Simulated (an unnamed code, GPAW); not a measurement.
# How YFeS3 (model structure) absorbs and reflects light, part 3 of 3

Aim: the dielectric function of YFeS3 (model structure), and the optical constants that follow from it. The cell was made here by substitution or stacking, whether or not such a phase is known. It was built so: All La replaced by Y and O replaced by S in the Pm-3m structure of LaFeO3. The cell is first relaxed with the unnamed code.

GPAW 26.7.0; DFT, RPBE, plane-wave PAW (GPAW data sets), scalar-relativistic, RPA, optical limit.

So far. Step 3 (Ground state): There are states at the Fermi level within the smearing, so the occupations stay smeared and the carriers get a Drude term.

## Step 5: Dielectric function, RPA

Transitions between filled and empty bands, summed over the zone, give the optical response, so mesh, band count and broadening shape it.

The induced potential is part of this response.

This step: DFT, RPBE, plane-wave PAW (GPAW data sets), scalar-relativistic, RPA, optical limit (GPAW 26.7.0).

File df.py:

```python
from gpaw.response.df import DielectricFunction

df = DielectricFunction('full.gpw', frequencies={'type': 'nonlinear', 'domega0': 0.03, 'omega2': 8},
                        ecut=50,
                        eta=0.2,
                        nbands=51,
                        rate=0.05,
                        txt='df.txt')
for direction in ['x']:
    df.get_dielectric_function(xc='RPA', direction=direction, filename=f'df_{direction}.csv')
```

On the command line:

```sh
OMP_NUM_THREADS=1 python df.py
```

Output:

```text
Using integrator: PointIntegrator
NonLinearFrequencyDescriptor(from 0.000 to 65.392 eV, 498 points)
Nonperiodic BCs:  [False False False]
Using integrator: PointIntegrator
NonLinearFrequencyDescriptor(from 0.000 to 65.392 eV, 498 points)
Nonperiodic BCs:  [False False False]
Using integrator: PointIntegrator

Calculating chi0 body with:
    Ground state adapter containing:
    Number of spins: 2
    Number of kpoints: 512
    Number of irreducible kpoints: 35
    Number of completely occupied states: 13
    Number of partially occupied states: 21

    Linear response parametrization:
    q_c: [0.0, 0.0, 0.0]
    Number of frequency points: 498
    Planewave cutoff: 50.0
    Number of bands: 51
    Number of planewaves: 81
    Broadening (eta): 0.2

Integrating chi0 body.

Symmetries of q_c:
    Direct symmetries (Uq -> q): 48
    Indirect symmetries (TUq -> q): 0
In total 48 allowed symmetries.

35 groups of equivalent kpoints. 93.1640625% reduction.

Integral kind: spectral function

Calculating chi0 optical extensions with:
    Ground state adapter containing:
    Number of spins: 2
    Number of kpoints: 512
    Number of irreducible kpoints: 35
    Number of completely occupied states: 13
    Number of partially occupied states: 21

    Linear response parametrization:
    Number of frequency points: 498
    Planewave cutoff: 50.0
    Number of bands: 51
    Number of planewaves: 81
    Broadening (eta): 0.2
Integrating chi0 head and wings.

Symmetries of q_c:
    Direct symmetries (Uq -> q): 48
    Indirect symmetries (TUq -> q): 0
In total 48 allowed symmetries.

35 groups of equivalent kpoints. 93.1640625% reduction.

Integral kind: spectral function wings

Calculating drude chi0 with:
    Number of frequency points:498
    Plasma frequency decay rate: 0.05 eV

    Ground state adapter containing:
    Number of spins: 2
    Number of kpoints: 512
    Number of irreducible kpoints: 35
    Number of completely occupied states: 13
    Number of partially occupied states: 21

Symmetries of q_c:
    Direct symmetries (Uq -> q): 48
    Indirect symmetries (TUq -> q): 0
In total 48 allowed symmetries.

35 groups of equivalent kpoints. 93.1640625% reduction.

Integral kind: intraband
Plasma frequency:
[[3.1+0.j 0. +0.j 0. +0.j]
 [0. +0.j 3.1+0.j 0. +0.j]
 [0. +0.j 0. +0.j 3.1+0.j]]
```

Some rows of df_x.csv (energy; Re and Im without local fields; Re and Im with them):

```text
0.000000, 3898.080030, 0.000000, 3897.056506, 0.000000
0.460735, -28.286335, 28.961158, -29.202205, 28.843099
0.943989, -3.256120, 13.606274, -4.115647, 13.559861
1.451455, 4.199253, 7.244143, 3.151056, 7.144322
1.984998, 6.567742, 7.758728, 5.355871, 7.371120
2.546682, 7.612225, 9.902586, 6.250260, 9.023894
3.138794, 2.898515, 11.841890, 2.402843, 10.567031
3.763875, -0.300154, 8.195472, -0.402353, 7.365467
4.424758, 0.178053, 6.034061, 0.131968, 5.430259
5.124608, 0.257767, 4.858101, 0.073103, 4.428337
5.866977, 1.563895, 3.585079, 1.225409, 3.068368
6.655862, 1.777844, 4.767145, 1.724008, 4.014064
7.495775, 0.741210, 4.297609, 0.647141, 3.989551
8.391833, 1.682862, 4.090486, 1.079285, 3.371122
9.349861, -0.168504, 5.238581, 0.220267, 3.999778
10.376517, -1.364689, 3.674303, -0.641404, 3.071391
11.479449, -1.413904, 2.287443, -0.980312, 2.140056
12.667487, -0.792613, 1.649916, -0.550864, 1.350613
13.950874, -0.683348, 1.370005, -0.208417, 1.104517
15.341572, -0.652151, 0.988539, -0.003317, 1.044452
16.853625, -0.369401, 0.574608, 0.140931, 0.898755
```

Sum at mesh points, not converged in k. The Im ε, E ∥ x by photon energy; read off at these points:

```csv
photon energy (eV),"Im ε, E ∥ x"
1.0,12.3
2.0,7.38
3.0,10.9
4.0,6.43
5.0,4.60
6.0,3.21
6.9,4.25
7.0,4.21
8.0,3.35
9.0,3.88
10.0,3.46
11.0,2.79
12.0,1.79
13.0,1.31
14.0,1.09
15.0,1.05
16.0,0.966
17.0,0.909
```

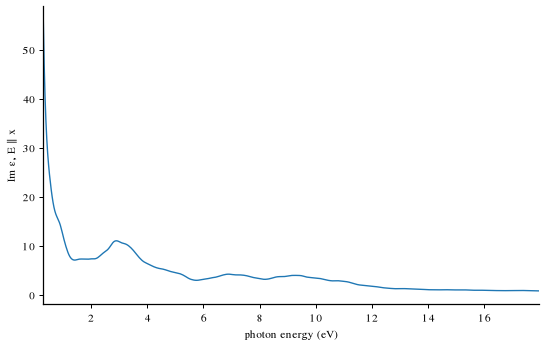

Im ε, E ∥ x against photon energy.

Values under 1 per cm are given as 1; sum at mesh points, not converged in k. The absorption coefficient, E ∥ x by photon energy:

```
photon energy (eV)  absorption coefficient, E ∥ x (1/cm)
              1.99                                 2.8e5
              3.98                                 7.4e5
              6.02                                 6.2e5
              8.03                                 9.6e5
             10.03                                 1.4e6
             12.02                                 1.4e6
             14.04                                 1.1e6
             16.03                                 1.1e6
```

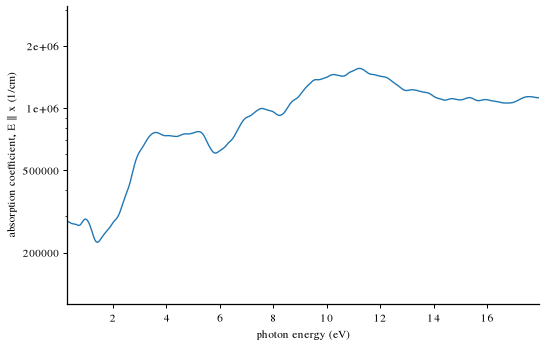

Absorption coefficient, E ∥ x against photon energy.

The reflectivity at normal incidence, E ∥ x has structure finer than the step of the table below, so its rows give means over 1 eV, whole bins alone (the curve runs from 0.305 to 17.9 eV). Peaks (eV: height): 3.5: 40.5, 7.6: 24.4, 11.4: 34.2.

Sum at mesh points, not converged in k. Reflectivity at normal incidence, E ∥ x against photon energy; means over each step:

```
photon energy (eV)  reflectivity at normal incidence, E ∥ x (%)
                 1                                         50.8
                 2                                         31.1
                 3                                         38.3
                 4                                         35.8
                 5                                         29.0
                 6                                         19.1
                 7                                         22.9
                 8                                         21.8
                 9                                         24.0
                10                                         28.9
                11                                         31.4
                12                                         32.2
                13                                         26.2
                14                                         21.3
                15                                         17.4
                16                                         15.8
                17                                         14.0
```

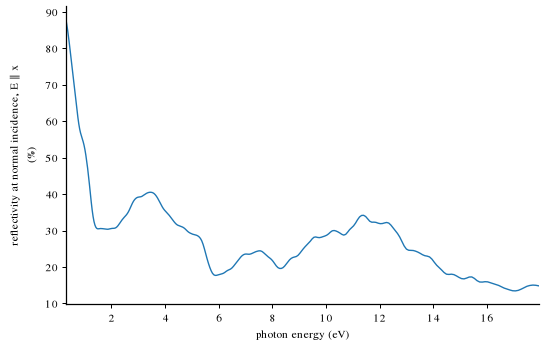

Reflectivity at normal incidence, E ∥ x, plotted against photon energy.

Sum at mesh points, not converged in k. Loss function −Im 1/ε at q → 0, E ∥ x against energy loss; read off at these points:

| energy loss (eV) | loss function −Im 1/ε at q → 0, E ∥ x |
| --- | --- |
| 1.0 | 0.0751 |
| 2.0 | 0.0884 |
| 3.0 | 0.0842 |
| 4.0 | 0.155 |
| 5.0 | 0.217 |
| 5.7 | 0.310 |
| 6.0 | 0.260 |
| 7.0 | 0.221 |
| 8.0 | 0.289 |
| 9.0 | 0.249 |
| 10.0 | 0.285 |
| 11.0 | 0.331 |
| 12.0 | 0.466 |
| 13.0 | 0.714 |
| 14.0 | 0.888 |
| 15.0 | 0.954 |
| 16.0 | 1.03 |
| 17.0 | 1.07 |

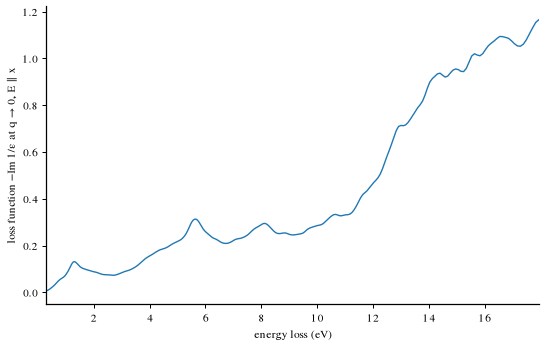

Loss function −Im 1/ε at q → 0, E ∥ x against energy loss.

The Im ε, E ∥ x has structure finer than the step of the table below, so its rows give means over 1 eV, whole bins alone (the curve runs from 0.305 to 17.9 eV). Peaks (eV: height): without local fields 2.9: 12.4, 9.1: 5.41; with local fields 2.9: 11.1, 6.9: 4.26.

Sum at mesh points, not converged in k. Table of Im ε, E ∥ x by photon energy; means over each step:

| photon energy (eV) | without local fields | with local fields |
| --- | --- | --- |
| 1 | 13.1 | 13.0 |
| 2 | 7.95 | 7.59 |
| 3 | 11.4 | 10.2 |
| 4 | 7.46 | 6.69 |
| 5 | 4.97 | 4.52 |
| 6 | 3.83 | 3.28 |
| 7 | 4.65 | 4.10 |
| 8 | 3.94 | 3.47 |
| 9 | 5.10 | 3.86 |
| 10 | 4.29 | 3.44 |
| 11 | 3.00 | 2.69 |
| 12 | 1.97 | 1.78 |
| 13 | 1.65 | 1.31 |
| 14 | 1.40 | 1.12 |
| 15 | 1.13 | 1.05 |
| 16 | 0.792 | 0.958 |
| 17 | 0.540 | 0.912 |

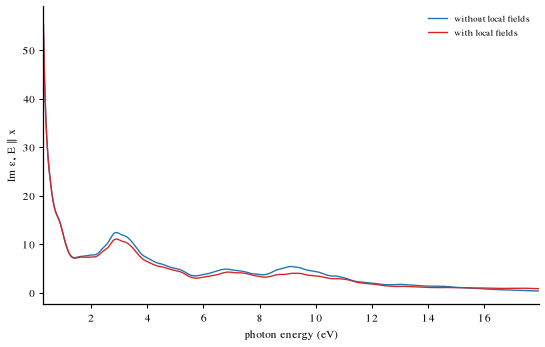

Im ε, E ∥ x against photon energy.

From ε follow the optical constants at some laser and lamp lines:

```csv
wavelength (nm),n,k,R (%),1/α
1550,2.35,3.374,58.4,37 nm
1064,1.97,2.266,43.5,37 nm
633,2.68,1.372,30.5,37 nm
450,2.97,1.770,37.1,20 nm
308,1.76,1.804,35.2,14 nm
248,1.54,1.495,29.1,13 nm
193,1.70,1.070,19.4,14 nm
```

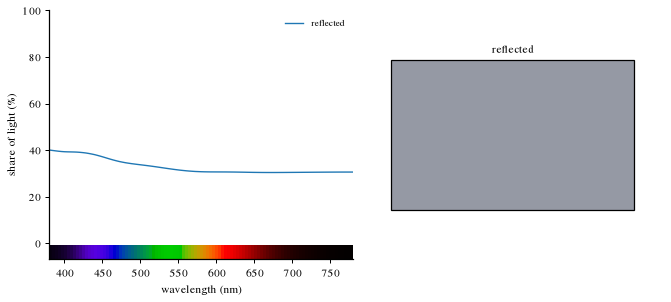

Light reflected across the visible range, with the colour that it makes of daylight (sRGB).

In reflection the computed colour is faintly blue: x = 0.298, y = 0.311, luminous reflectivity 32 %.

## Step 6: Outcome

In words: At this level (RPBE, RPA) YFeS3 is a metal. The mesh is too coarse to trust the carriers' weight, the reflectivity or the colour to better than tens of per cent. The cell grew by 1.1 % in volume. In reflection the computed colour is faintly blue: x = 0.298, y = 0.311, luminous reflectivity 32 %. The carriers' damping of 0.05 eV is typed, not computed; it shapes the response at the lowest energies. The magnetic state comes from one start and need not be the lowest. The curves end at 18 eV, about where the summed bands run out. In this version of GPAW the matrix elements of the optical limit are incomplete, which can lower ε − 1 by up to a tenth where first-row anions or d states rule, and shift it by more in d metals. GPAW's carrier term has the form −ωp²/(ω + i·rate)², which damps like twice the rate and fails at low energy, so the curves leave the lowest energies out. The sum runs over mesh points 0.17 Å⁻¹ apart with no interpolation, so peaks are partly noise of the mesh, and the Drude plasma energy, a sum over the Fermi surface, isn't converged.

[Machine, clock and banner lines and Python warnings are left out of the logs.]

[Logs are printed without paths, hosts, clocks, repeated set-up lines and the standing remarks that a program may print on its own settings, such as how far it seeks lower states.]

[Hosts, paths, dates, database ids (printed as entryN), source tags and the programs' standing remarks are cut or masked in the printed files.]
